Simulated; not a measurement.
Single-point calculation of CuW7S16 (charge +1) (part 1 of 2)

CuW7S16 (defect cell, 24 atoms in the cell, total charge +1), computed with DFT, PBE, dispersion d3bj, plane waves, PAW, spin-polarised.

The structure derives from a Materials Project entry.

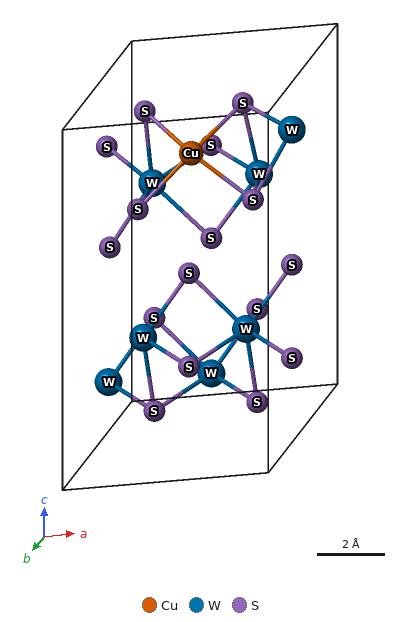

Figure 1. The input geometry (ball-and-stick view of the cell of the calculation, seen at an oblique angle). Near neighbours in the crystal (not all of them lie inside the picture): Cu has 5 S at 2.29 to 2.35 Å; W has 6 S at 2.33 to 2.44 Å; S has 3 W at 2.39 to 2.44 Å; S has 1 Cu at 2.29 to 2.35 Å and 2 W at 2.33 to 2.44 Å; S has 2 W at 2.37 Å.

## Input
```yaml
crystal:
  lattice:
    - [-6.3081952792, 0.0, 0.0]
    - [3.1540976396, -5.4630573638, 0.0]
    - [0.0, 0.0, 12.1424799523]
  atoms:
    - { symbol: Cu, position: [0.3680532911, 0.2339947015, 0.7286201213], spin: 2.0 }
    - { symbol: W, position: [0.3224909061, 0.6619700942, 0.7533335224] }
    - { symbol: W, position: [0.8328088211, 0.1636085629, 0.7542899854] }
    - { symbol: W, position: [0.8415178259, 0.6619941616, 0.7533366873] }
    - { symbol: W, position: [0.1679607123, 0.3336780576, 0.2512273156] }
    - { symbol: W, position: [0.1679599971, 0.8339181994, 0.2511332534] }
    - { symbol: W, position: [0.6677194262, 0.3336774893, 0.2512264292] }
    - { symbol: W, position: [0.6678265323, 0.8336538001, 0.2507481036] }
    - { symbol: S, position: [0.3344565581, 0.166915108, 0.1218607173] }
    - { symbol: S, position: [0.3344552199, 0.6665632493, 0.1217322117] }
    - { symbol: S, position: [0.83478981, 0.1675784027, 0.1212341494] }
    - { symbol: S, position: [0.8341105179, 0.6665669124, 0.1217325331] }
    - { symbol: S, position: [0.150287839, 0.3576320342, 0.613929583] }
    - { symbol: S, position: [0.1870467434, 0.8720229214, 0.6332105779] }
    - { symbol: S, position: [0.7094395884, 0.3576548072, 0.6139200149] }
    - { symbol: S, position: [0.6666951204, 0.8313512823, 0.6256354178] }
    - { symbol: S, position: [0.3347081331, 0.1674118944, 0.3808597546] }
    - { symbol: S, position: [0.3350327594, 0.667879206, 0.3805438072] }
    - { symbol: S, position: [0.8340473682, 0.1660948767, 0.3800280913] }
    - { symbol: S, position: [0.8348507764, 0.6678818857, 0.3805420059] }
    - { symbol: S, position: [0.1664707055, 0.3073209495, 0.8729281708] }
    - { symbol: S, position: [0.141628369, 0.7812182436, 0.8929444929] }
    - { symbol: S, position: [0.6428986383, 0.3073264475, 0.8729346806] }
    - { symbol: S, position: [0.6609156917, 0.8197930796, 0.8812811956] }
  host:
    lattice:
      - [3.1540976396, 0.0, 0.0]
      - [-1.5770488198, 2.7315286819, 0.0]
      - [0.0, 0.0, 12.1424799523]
    atoms:
      - { symbol: W, position: [0.3333333333, 0.6666666667, 0.7500135161] }
      - { symbol: W, position: [0.6666666667, 0.3333333333, 0.2499864839] }
      - { symbol: S, position: [0.3333333333, 0.6666666667, 0.1203027779] }
      - { symbol: S, position: [0.6666666667, 0.3333333333, 0.6203295902] }
      - { symbol: S, position: [0.3333333333, 0.6666666667, 0.3796704098] }
      - { symbol: S, position: [0.6666666667, 0.3333333333, 0.8796972221] }
total_charge: 1
basis:
  ecutwfc: 420
  xc_grid: 2
kpoints:
  mp_grid: { grid: [3, 3, 2], shift: [0.0, 0.0, 0.5] }
hamiltonian:
  xc: pbe
  dispersion: d3bj
scf:
  occupations: { method: gaussian, width: 0.01 }
  lower_state_search: standard
output:
  forces: true
  eigenvalues: true
magnetization:
  spin_polarized: true
```

Run as:
```bash
dft run input.yaml --threads 4 --pin off --max-ram 10240MiB --backend cpu --events-out ev --progress --plain --runs-dir out
```

## Output
```
Engine: dft, x86_64-unknown-linux-gnu
Pseudopotentials: kind: paw
Pseudopotential: Cu, paw, valence charge 19, recommended cutoff 420 eV (normal), Cu.paw
Pseudopotential: W, paw, valence charge 14, recommended cutoff 420 eV (normal), W.paw
Pseudopotential: S, paw, valence charge 6, recommended cutoff 420 eV (normal), S.paw
Functional definition: PBE
  parameter kappa = 0.804
  parameter beta = 0.06672455060314922
  exchange = pbe_x(kappa = kappa, mu = beta*pi^2/3)
  correlation = pbe_c(beta = beta)
Crystal: 24 atoms, lattice volume = 418.455 Å³
Basis set: ecut = 420 eV, 8237 PW (Γ), exchange–correlation on 90×90×180 points (8 copies of the dense FFT grid, shifted against one another)
Bands: 131, of which v1, the nominal top of the filled ones, is band 106 counted from 1 (105 counted from 0)
Symmetry: 1 space group operations
Space group: P1 (ITA 1), of the structure as read, at distance tolerance 7.5e-5 Å
Magnetic group: BNS 1.1 (UNI 1), of the structure as read, at distance tolerance 7.5e-5 Å
k-points: 9 of 18 (time reversal used)
Non-local potential: Cu, projectors of the file, l = 0: 3, l = 1: 2, l = 2: 3, l = 3: 1
Non-local potential: W, projectors of the file, l = 0: 3, l = 1: 2, l = 2: 2, l = 3: 1
Non-local potential: S, projectors of the file, l = 0: 2, l = 1: 2, l = 2: 2
PAW form: soft (Blöchl's): semilocal exchange-correlation on the pseudo side does not see the compensation charge
PAW one-centre angular grid: Cu, 590 points (default); XC on 64 Gauss nodes
PAW one-centre angular grid: W, 590 points (default); XC on 64 Gauss nodes
PAW one-centre angular grid: S, 110 points (default); XC on 64 Gauss nodes
Starting moments: Σ|m| = 2 μB on 1 of 24 sites
Initial wavefunctions: pseudopotential atomic-orbital guess
Functional: x = pbe(κ = 0.804, μ = 0.2195149727645171), c = pbe(β = 0.06672455060314922)
SCF iter   1: F=—  HF=-93794.278227 eV  |F-HF|=—  |Δ(HF+E_count)|=         —  Δρ=7.42e-2 (↑3.59e-2 ↓7.42e-2)  dr2=1.11e2  dr2_m=8.05e0  M=0.164 μB ∫|m|=0.257 μB  β_m=0.30  ethr=3.10e-3  ⟨swp⟩=6.4  Hψ=9633  notcnv=0
preconditioner: auto → Kerker (q_TF=auto, 2.436 Å⁻¹)  [metal: Δε(μ)=0.014 eV  Ē_g=8.714 eV  σ=0.010 eV  W_gap=0.49  n_scr=110 (ndim 8)  ℏωp=22.1 eV  f_vac=0.001  D(μ)=36.58/eV (n_scr^D=410)]
spin=Collinear: Kerker preconditioning applied to the charge; magnetization (m = ρ↑ − ρ↓) channel mixes plain (no charge-response kernel on spin).
SCF iter   2: F=—  HF=-93789.803575 eV  |F-HF|=—  |Δ(HF+E_count)|=    4.47e0  Δρ=3.53e-2 (↑3.53e-2 ↓3.20e-2)  dr2=1.94e1  dr2_m=3.18e0  M=0.498 μB ∫|m|=0.534 μB  β_m=0.30  ethr=3.10e-3  ⟨swp⟩=2.3  Hψ=4755  notcnv=0  defer=326
preconditioner: auto → Resta (q_TF=auto, 2.436 Å⁻¹)  ε∞=7.9  [insulator: Δε(μ)=0.013 eV  Ē_g=8.385 eV  σ=0.010 eV  W_gap=0.65  n_scr=110 (ndim 8)  ℏωp=22.1 eV  f_vac=0.000  D(μ)=21.54/eV (n_scr^D=184)  ε∞_Penn≈7.9]
spin=Collinear: Resta preconditioning applied to the charge; magnetization (m = ρ↑ − ρ↓) channel mixes plain (no charge-response kernel on spin).
SCF iter   3: F=—  HF=-93788.222223 eV  |F-HF|=—  |Δ(HF+E_count)|=    1.58e0  Δρ=2.69e-2 (↑2.24e-2 ↓2.69e-2)  dr2=5.98e0  dr2_m=1.90e0  M=0.363 μB ∫|m|=0.412 μB  β_m=0.30  ethr=3.10e-3  ⟨swp⟩=2.0  Hψ=3714  notcnv=0  defer=346
SCF iter   4: F=—  HF=-93787.607805 eV  |F-HF|=—  |Δ(HF+E_count)|=   6.14e-1  Δρ=2.43e-2 (↑2.43e-2 ↓6.49e-3)  dr2=2.44e0  dr2_m=7.48e-1  M=0.357 μB ∫|m|=0.421 μB  β_m=0.30  ethr=2.82e-3  ⟨swp⟩=2.3  Hψ=3172  notcnv=0  defer=346
SCF iter   5: F=—  HF=-93787.520176 eV  |F-HF|=—  |Δ(HF+E_count)|=   8.76e-2  Δρ=1.38e-2 (↑1.38e-2 ↓9.96e-3)  dr2=2.65e-1  dr2_m=5.00e-1  M=0.444 μB ∫|m|=0.527 μB  β_m=0.30  ethr=1.15e-3  ⟨swp⟩=2.1  Hψ=3381  notcnv=0  defer=358
SCF iter   6: F=—  HF=-93787.537173 eV  |F-HF|=—  |Δ(HF+E_count)|=   1.70e-2  Δρ=1.18e-2 (↑1.18e-2 ↓5.52e-3)  dr2=2.23e-1  dr2_m=2.70e-1  M=0.453 μB ∫|m|=0.504 μB  β_m=0.30  ethr=1.25e-4  ⟨swp⟩=2.0  Hψ=2675  notcnv=0  defer=360
SCF iter   7: F=—  HF=-93787.536342 eV  |F-HF|=—  |Δ(HF+E_count)|=   8.31e-4  Δρ=8.00e-3 (↑5.92e-3 ↓8.00e-3)  dr2=3.45e-2  dr2_m=1.82e-1  M=0.446 μB ∫|m|=0.506 μB  β_m=0.30  ethr=1.05e-4  ⟨swp⟩=2.0  Hψ=2827  notcnv=0  defer=360
Mixer restart at iter 7: flushing history
spin-set hold released at iteration 7 (site moments contracting): the magnetisation degrees of freedom join the quasi-Newton model from the next iteration; the mixer history was flushed
SCF iter   8: F=—  HF=-93787.548172 eV  |F-HF|=—  |Δ(HF+E_count)|=   1.18e-2  Δρ=5.66e-3 (↑5.66e-3 ↓4.65e-3)  dr2=1.37e-2  dr2_m=1.00e-1  M=0.453 μB ∫|m|=0.527 μB  β_m=0.63  ethr=1.63e-5  ⟨swp⟩=2.0  Hψ=3801  notcnv=0  defer=360
SCF iter   9: F=—  HF=-93787.646490 eV  |F-HF|=—  |Δ(HF+E_count)|=   9.83e-2  Δρ=8.80e-3 (↑4.50e-3 ↓8.80e-3)  dr2=5.64e-1  dr2_m=1.82e-2  M=0.444 μB ∫|m|=0.551 μB  β_m=0.35  ethr=6.46e-6  ⟨swp⟩=3.2  Hψ=4860  notcnv=0  defer=360  recentre
SCF iter  10: F=—  HF=-93787.567610 eV  |F-HF|=—  |Δ(HF+E_count)|=   7.89e-2  Δρ=1.84e-3 (↑1.36e-3 ↓1.84e-3)  dr2=6.60e-3  dr2_m=9.32e-3  M=0.501 μB ∫|m|=0.595 μB  β_m=0.46  ethr=6.46e-6  ⟨swp⟩=3.4  Hψ=5352  notcnv=0  defer=353
SCF iter  11: F=—  HF=-93787.570681 eV  |F-HF|=—  |Δ(HF+E_count)|=   3.07e-3  Δρ=5.29e-4 (↑4.71e-4 ↓5.29e-4)  dr2=2.23e-3  dr2_m=5.75e-4  M=0.542 μB ∫|m|=0.661 μB  β_m=0.61  ethr=3.11e-6  ⟨swp⟩=2.1  Hψ=3520  notcnv=0  defer=353
SCF iter  12: F=—  HF=-93787.572025 eV  |F-HF|=—  |Δ(HF+E_count)|=   1.34e-3  Δρ=5.07e-4 (↑3.82e-4 ↓5.07e-4)  dr2=2.79e-3  dr2_m=5.98e-4  M=0.640 μB ∫|m|=0.731 μB  β_m=0.81  ethr=1.05e-6  ⟨swp⟩=2.0  Hψ=3419  notcnv=0  defer=353
SCF iter  13: F=—  HF=-93787.572688 eV  |F-HF|=—  |Δ(HF+E_count)|=   6.63e-4  Δρ=3.41e-4 (↑3.41e-4 ↓2.84e-4)  dr2=9.39e-4  dr2_m=1.96e-4  M=0.631 μB ∫|m|=0.754 μB  β_m=0.90  ethr=1.05e-6  ⟨swp⟩=2.1  Hψ=3106  notcnv=0  defer=353
SCF iter  14: F=—  HF=-93787.573225 eV  |F-HF|=—  |Δ(HF+E_count)|=   5.37e-4  Δρ=2.77e-4 (↑2.33e-4 ↓2.77e-4)  dr2=1.29e-3  dr2_m=4.30e-5  M=0.664 μB ∫|m|=0.786 μB  β_m=0.85  ethr=4.43e-7  ⟨swp⟩=2.0  Hψ=3873  notcnv=0  defer=353
SCF iter  15: F=—  HF=-93787.573181 eV  |F-HF|=—  |Δ(HF+E_count)|=   4.44e-5  Δρ=7.30e-5 (↑7.30e-5 ↓7.17e-5)  dr2=7.31e-5  dr2_m=5.65e-6  M=0.662 μB ∫|m|=0.799 μB  β_m=0.89  ethr=4.43e-7  ⟨swp⟩=2.0  Hψ=3822  notcnv=0  defer=353
SCF iter  16: F=—  HF=-93787.572919 eV  |F-HF|=—  |Δ(HF+E_count)|=   2.62e-4  Δρ=5.85e-5 (↑5.26e-5 ↓5.85e-5)  dr2=4.53e-5  dr2_m=1.62e-6  M=0.662 μB ∫|m|=0.801 μB  β_m=0.94  ethr=3.45e-8  ⟨swp⟩=2.0  Hψ=3049  notcnv=0  defer=353
SCF iter  17: F=—  HF=-93787.572917 eV  |F-HF|=—  |Δ(HF+E_count)|=   1.93e-6  Δρ=2.13e-5 (↑2.13e-5 ↓1.78e-5)  dr2=4.60e-6  dr2_m=7.84e-7  M=0.663 μB ∫|m|=0.803 μB  β_m=0.97  ethr=2.13e-8  ⟨swp⟩=2.0  Hψ=2900  notcnv=0  defer=353
SCF iter  18: F=—  HF=-93787.572918 eV  |F-HF|=—  |Δ(HF+E_count)|=   8.96e-7  Δρ=1.31e-5 (↑1.23e-5 ↓1.31e-5)  dr2=2.55e-6  dr2_m=8.52e-8  M=0.663 μB ∫|m|=0.802 μB  β_m=0.96  ethr=2.17e-9  ⟨swp⟩=2.0  Hψ=3404  notcnv=0  defer=353
SCF iter  19: F=—  HF=-93787.572918 eV  |F-HF|=—  |Δ(HF+E_count)|=   2.18e-8  Δρ=8.12e-6 (↑7.47e-6 ↓8.12e-6)  dr2=1.31e-6  dr2_m=2.89e-8  M=0.663 μB ∫|m|=0.802 μB  β_m=0.93  ethr=1.20e-9  ⟨swp⟩=2.0  Hψ=2883  notcnv=0  defer=353
SCF iter  20: F=—  HF=-93787.572918 eV  |F-HF|=—  |Δ(HF+E_count)|=   8.07e-8  Δρ=2.47e-6 (↑1.86e-6 ↓2.47e-6)  dr2=8.04e-8  dr2_m=4.20e-9  M=0.663 μB ∫|m|=0.803 μB  β_m=0.84  ethr=4.72e-11  ⟨swp⟩=10.3  Hψ=12059  notcnv=0
SCF iter  21: F=-93787.572917 eV  HF=-93787.572918 eV  |F-HF|=1.17e-8  |Δ(HF+E_count)|=   4.03e-9  Δρ=9.95e-7 (↑9.25e-7 ↓9.95e-7)  dr2=1.59e-8  dr2_m=2.10e-10  M=0.663 μB ∫|m|=0.803 μB  ethr=3.79e-11  ⟨swp⟩=3.1  Hψ=6063  notcnv=0
SCF 1 converged in 21 iterations: F = -93787.572917 eV  dr2 = 1.59e-8
  greatest PAW one-centre occupation: 1.000 electrons in one spin orbital (limit 2), on the Cu atom at site 0 (counted from 0), in its partial waves of l = 0
```

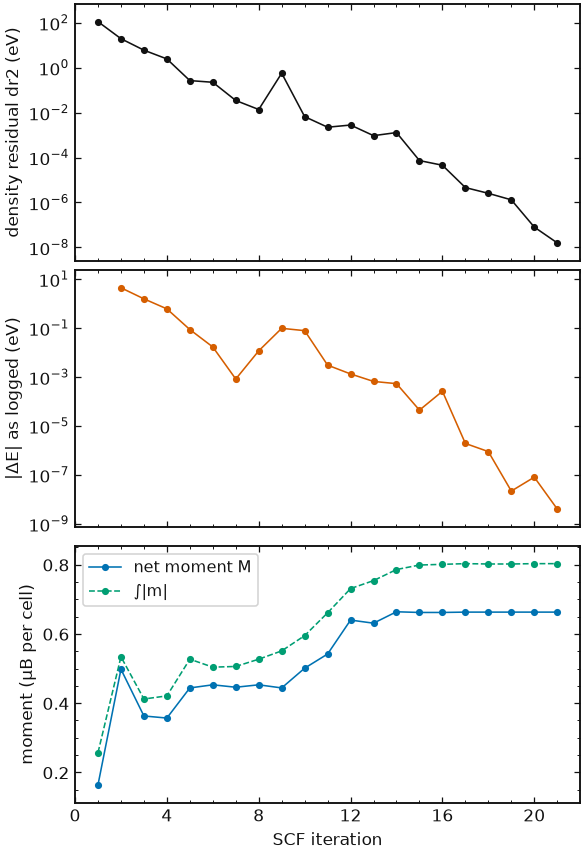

Figure 2. Convergence of the self-consistent field: density residual dr2, size of the energy change and magnetic moment against the SCF iteration. The residual comes down, with one marked jump up, by a factor of about 40, at step 9. The net moment goes from 0.2 to 0.7 μB per cell.

```
SCF converged after 21 iterations
Magnetization: 0.6635 μB (106.3317 up, 105.6683 down)
Absolute magnetization: 0.8032 μB (∫|ρ↑−ρ↓|, with the PAW one-centre terms)
Spin contamination: 0.0547 ħ² per cell (⟨S²⟩ above its minimum at these occupations)
Per-site moments (μB) at R_I (Å): [(0.03926317025673086, 0.945384826195719), (0.07538854573880363, 0.9761167004332831), (0.12140415251113626, 0.9602172931298633), (0.07542363819498814, 0.9761102501745589), (-0.0061517873151786355, 0.9911723594148303), (-0.005581769164045589, 0.9911461212615164), (-0.006153125193398566, 0.9911704804130594), (-0.006850884258547494, 0.9902225226464295), (0.0008022738784725991, 0.9911461212615164), (-0.000881168306840958, 0.9909468753286882), (-0.0007967873707885398, 0.9935189783632578), (-0.000881543985520912, 0.9909450658830629), (0.015810683138257266, 0.9679401901270365), (0.023935942825329792, 0.945384826195719), (0.015813459712115396, 0.9679288941762434), (0.00697653645260787, 0.9878629119785308), (0.0009023802346610936, 0.9923523259215071), (-0.00021047654202940193, 0.9917946576687128), (0.0002270031177813098, 0.9902225226464295), (-0.00020972563738958395, 0.9917844423316973), (0.017979544622715726, 0.9602604361406741), (0.02111104100899903, 0.9761102501745589), (0.01798626649824996, 0.9602172931298633), (0.004113231136226136, 0.9965474761019643)]
Free energy (F): -93787.572917 eV
Harris-Foulkes:  -93787.572918 eV  (|F-HF|=1.17e-8)
Internal energy: -93787.572262 eV  (E = F + TS)
E sigma→0 (E₀):  -93787.572590 eV
```

Run time: the run behind this (24 atoms in its input) took 18 s of wall time on 4 threads of AMD EPYC 9R45 (Zen 5), with a peak memory of 1.8 GiB. The machine was shared with other jobs. The program was a development build.
